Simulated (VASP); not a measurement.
# Electron bands of AgBr

AgBr in the cubic space group Fm3̄m, a = 5.740 Å. The plot shows bands taken from an LDA+U calculation by VASP (a plane-wave cutoff of 350 eV and 6 × 6 × 6 k-points). Dots are the computed points. Zero is the top of the valence band.

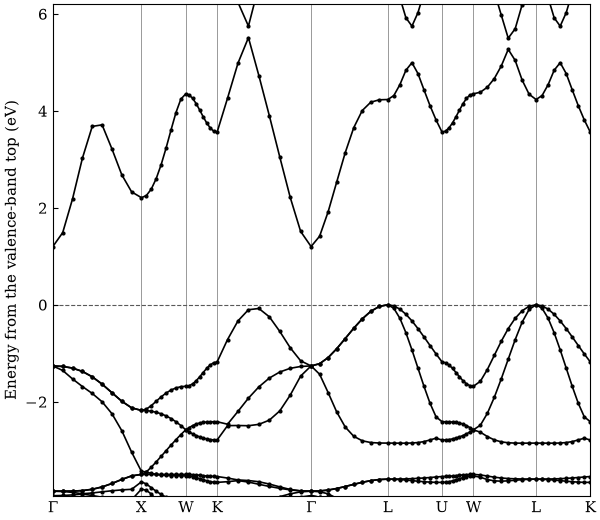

On the lines shown, the highest filled state is at L, the lowest empty one at Γ. The gap between them is 1.20 eV and indirect; the smallest vertical gap is 2.46 eV, at Γ. The run leaves out spin–orbit coupling, which splits some of these bands by up to a few tenths of an eV.

| point | highest filled (eV) | lowest empty (eV) | difference (eV) |
| --- | --- | --- | --- |
| Γ | −1.26 | 1.20 | 2.46 |
| X | −2.18 | 2.21 | 4.39 |
| W | −1.68 | 4.35 | 6.03 |
| K | −1.18 | 3.56 | 4.74 |
| L | 0.00 | 4.23 | 4.23 |
| U | −1.18 | 3.56 | 4.74 |

Cost of the run (VASP, SCF and bands, LDA+U, AgBr, 2 atoms, k-mesh 6×6×6, cutoff 350 eV): 14 s of wall time on 4 MPI ranks of AMD EPYC 7R43 (Zen 3), shared host.
